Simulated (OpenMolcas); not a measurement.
Multiconfigurational calculation, with input and output: Ti³⁺

System: Ti³⁺, among 4 point charges of −1.5 e at 1.84 Å, square (D4h), whose field is part of the energies.
Method: state-averaged CASSCF, active space 1 electron in the shell 3d, basis ANO-RCC-VDZP, DKH2 scalar Hamiltonian, spin-orbit coupling by RASSI with atomic mean-field integrals (OpenMolcas).

### Key numbers

- outcome: converged
- energy of the lowest spin-free term: −856.30881 hartree
- energy of the lowest spin-orbit level: −856.30884 hartree
- largest spread among components of a term: 0.0 cm⁻¹
- hardware: 1 thread of Intel Xeon (Sapphire Rapids), 10 GiB of memory available, shared host
- wall time: 2.3 s

### Remarks

Limits: point charges lack covalency, field too small at true ligand charges.

### Input
```
&GATEWAY
Coord
1

Ti 0.0 0.0 0.0
Basis=ANO-RCC-VDZP
Group=XYZ
NoMove
AngMom=0.0 0.0 0.0
AMFI
XField
2 Angstrom 0
1.840000 0.000000 0.000000 -1.500000
0.000000 1.840000 0.000000 -1.500000
&SEWARD
&RASSCF
FileOrb=start.orb
Symmetry=1
Spin=2
nActEl=1 0 0
Inactive=3 6
Ras2=5 0
CIRoot=5 5 1
SDav=5
CIMx=300
Iter=120 100
PrWF=0.3
OrbListing=Nothing
MaxOrb=0
>>> COPY $Project.JobIph JOB001
&RASSI
NrOfJobIphs=1 5
1 2 3 4 5
IphNames
JOB001
EJob
SpinOrbit
DIPRint=1.0
SOCoupling=1000.0
Subsets=2
Property=9
'ANGMOM' 1 'ANGMOM' 2 'ANGMOM' 3 'MLTPL  1' 1 'MLTPL  1' 2 'MLTPL  1' 3
'AMFI' 1 'AMFI' 2 'AMFI' 3
SOProperty=3
'ANGMOM' 1 'ANGMOM' 2 'ANGMOM' 3
```

The file start.orb holds starting orbitals from an earlier step. A driver script formed the levels outside the program, from RASSI's spin-orbit matrix and the active-space energies, averaged over the components of each term or state.

Run as:
```bash
OMP_NUM_THREADS=1 MOLCAS_MEM=1689 MOLCAS_PROJECT=a pymolcas a.inp > a.log  # once for each step of the input, in one work folder
```

### Log (extracts)
```
--- SEWARD ---
Basis set label: TI.ANO-RCC...5S4P2D1F.

      Electronic valence basis set:
      ------------------
      Associated Effective Charge  22.000000 au
      Associated Actual Charge     22.000000 au
      Nuclear Model: Point charge

      Shell  nPrim  nBasis  Cartesian Spherical Contaminant
         s      21       5        X
         p      15       4        X
         d      10       2                 X
         f       6       1                 X
                  Relativistic Douglas-Kroll-Hess integrals:
                    - DKH order of Hamiltonian: 2
                    - DKH order of Properties : 0
                  Atomic mean-field integrals
--- RASSCF ---
Wave function specifications:
      -----------------------------

      Number of closed shell electrons          18
      Number of electrons in active shells       1
      Max number of holes in RAS1 space          0
      Max nr of electrons in RAS3 space          0
      Number of inactive orbitals                9
      Number of active orbitals                  5
      Number of secondary orbitals              20
      Spin quantum number                      0.5
      State symmetry                             1
Orbital specifications:
      -----------------------

      Symmetry species                           1   2
                                                ag  au
      Frozen orbitals                            0   0
      Inactive orbitals                          3   6
      Active orbitals                            5   0
      RAS1 orbitals                              0   0
      RAS2 orbitals                              5   0
      RAS3 orbitals                              0   0
      Secondary orbitals                         7  13
      Deleted orbitals                           0   0
      Number of basis functions                 15  19
      Number of CSFs                             5
      Number of root(s) required                 5
      Iter CI   SX   CI       RASSCF       Energy    max ROT     max BLB   max BLB  Level Ln srch  Step   QN
          iter iter root      energy       change     param      element    value   shift minimum  type update
 Nr of preliminary CI iterations:   1
        1   1    7    0  -856.18399390    0.00E+00  -2.22E-01*   5  11 2 -2.58E-01*  0.40   0.00    SX    NO
        2   1    7    0  -856.26571701   -8.17E-02*  6.25E-02    6  12 2  5.90E-02*  0.47   0.00    SX    NO
        3   1    6    0  -856.26847670   -2.76E-03*  1.72E-02    6  12 2  1.01E-02*  0.46   0.00    SX    NO
        4   1    6    0  -856.26869952   -2.23E-04*  6.57E-03    6  12 2  3.36E-03*  0.46   0.00    SX    NO
        5   1    6    0  -856.26872139   -2.19E-05*  3.23E-03    6  12 2  8.67E-04*  0.46   1.50    LS   YES
        6   1    6    0  -856.26872409   -2.70E-06*  7.42E-04    4  10 2 -3.81E-04*  0.45   1.01    QN   YES
        7   1    5    0  -856.26872435   -2.67E-07*  4.02E-04    6  12 2 -1.15E-04*  0.45   1.54    LS   YES
        8   1    4    0  -856.26872439   -3.77E-08*  5.93E-05    2  11 2 -5.80E-05   0.45   1.00    QN   YES
        9   1    4    0  -856.26872440   -3.73E-09   1.17E-05    6   9 2  1.63E-05   0.45   1.13    QN   YES
      Convergence after  9 iterations
       10   1    4    0  -856.26872440   -1.99E-10   1.17E-05    6   9 2  3.06E-06   0.45   1.13    QN   YES
      Natural orbitals and occupation numbers for root  1
      sym 1:  -0.000000   0.000000   1.000000   0.000000   0.000000
      Natural orbitals and occupation numbers for root  2
      sym 1:   1.000000   0.000000  -0.000000  -0.000000   0.000000
      Natural orbitals and occupation numbers for root  3
      sym 1:  -0.000000   1.000000  -0.000000  -0.000000   0.000000
::    RASSCF root number  1 Total energy:   -856.30880737
::    RASSCF root number  2 Total energy:   -856.28963737
::    RASSCF root number  3 Total energy:   -856.28963737
::    RASSCF root number  4 Total energy:   -856.24441020
::    RASSCF root number  5 Total energy:   -856.21112965
--- RASSI ---
SPIN-FREE ENERGIES:
  (Shifted by EMIN (a.u.) =       -856.3088073744)

 SF State       Relative EMIN(au)   Rel lowest level(eV)    D:o, cm**(-1)      L_eff

     1             0.0000000000        0.0000000000              0.0000         1.9
     2             0.0191699995        0.5216422596           4207.3286         2.0
     3             0.0191699995        0.5216422596           4207.3286         2.0
     4             0.0643971754        1.7523364121          14133.5463         2.0
     5             0.0976777204        2.6579461761          21437.7817         2.0
     Dipole printing threshold changed to   1.00000000E+00
Eigenvalues of complex Hamiltonian:
   -----------------------------------
  (Shifted by EMIN (a.u.) =       -856.3088073744)

 SO State       Relative EMIN(au)   Rel lowest level(eV)    D:o, cm**(-1)     J-value

     1            -0.0000303051        0.0000000000              0.0000         2.0
     2            -0.0000303051        0.0000000000              0.0000         2.0
     3             0.0188745579        0.5144275288           4149.1378         1.9
     4             0.0188745579        0.5144275288           4149.1378         1.9
     5             0.0194875626        0.5311082372           4283.6768         1.9
     6             0.0194875626        0.5311082372           4283.6768         1.9
     7             0.0643870476        1.7528854655          14137.9747         1.2
     8             0.0643870476        1.7528854655          14137.9747         1.2
     9             0.0976960315        2.6592690919          21448.4517         1.2
    10             0.0976960315        2.6592690919          21448.4517         1.2
Weights of the five most important spin-orbit-free states for each spin-orbit state.

 SO State  Total energy (au)           Spin-free states, spin, and weights
 -------------------------------------------------------------------------------------------------------
    1        -0.000030       1 0.5  0.9984    3 0.5  0.0008    2 0.5  0.0008    4 0.5  0.0000    5 0.5  0.0000
    2        -0.000030       1 0.5  0.9984    2 0.5  0.0008    3 0.5  0.0008    5 0.5  0.0000    4 0.5  0.0000
    3         0.018875       2 0.5  0.4992    3 0.5  0.4992    1 0.5  0.0016    4 0.5  0.0000    5 0.5  0.0000
    4         0.018875       2 0.5  0.4992    3 0.5  0.4992    1 0.5  0.0016    4 0.5  0.0000    5 0.5  0.0000
    5         0.019488       3 0.5  0.4999    2 0.5  0.4999    4 0.5  0.0001    5 0.5  0.0000    1 0.5  0.0000
    6         0.019488       3 0.5  0.4999    2 0.5  0.4999    4 0.5  0.0001    5 0.5  0.0000    1 0.5  0.0000
    7         0.064387       4 0.5  0.9994    5 0.5  0.0005    3 0.5  0.0001    2 0.5  0.0001    1 0.5  0.0000
    8         0.064387       4 0.5  0.9994    5 0.5  0.0005    3 0.5  0.0001    2 0.5  0.0001    1 0.5  0.0000
    9         0.097696       5 0.5  0.9995    4 0.5  0.0005    2 0.5  0.0000    3 0.5  0.0000    1 0.5  0.0000
   10         0.097696       5 0.5  0.9995    4 0.5  0.0005    3 0.5  0.0000    2 0.5  0.0000    1 0.5  0.0000
 -------------------------------------------------------------------------------------------------------
```

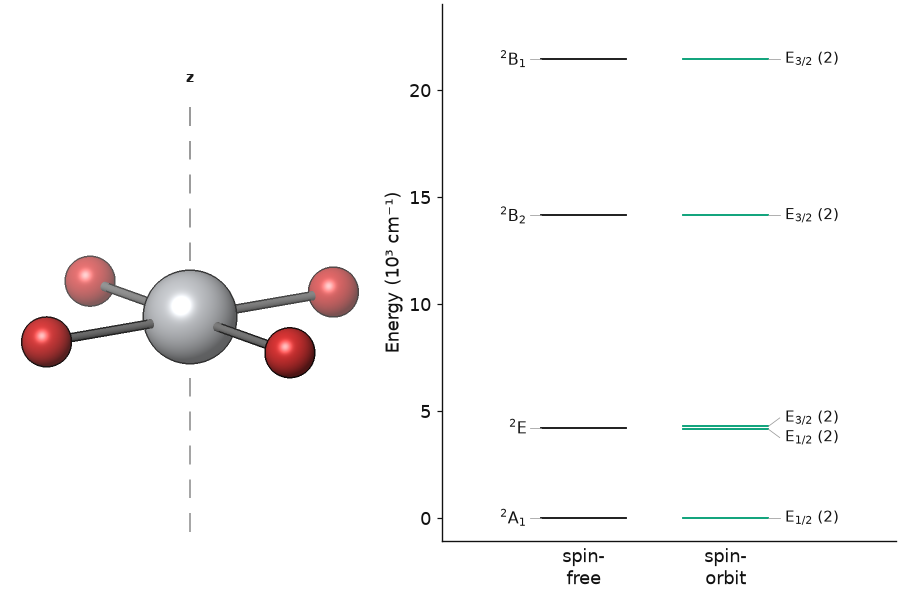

Fig. 1: Ti³⁺ (3d) among 4 point charges of −1.5 e at 1.84 Å, arranged as: square (D4h), with its levels. Labels give the representation in O, Td, D4 or D3 as the site allows (double group for half-integer spin) where it could be assigned and, in brackets, the degeneracy; spin-free states, where drawn, share the zero of the spin-orbit levels. The ground level is E₁/₂, a Kramers doublet, 100 % from states of spin multiplicity 2. Its principal g values are 1.81, 1.81 and 2.00. The next level lies at 4,150 cm⁻¹ (E₁/₂). The lowest spin-free state is ²A₁, from the free-ion D term; of the same spin there follow at 4,210 cm⁻¹ (²E), 14,100 cm⁻¹ (²B₂) and 21,400 cm⁻¹ (²B₁) above it.
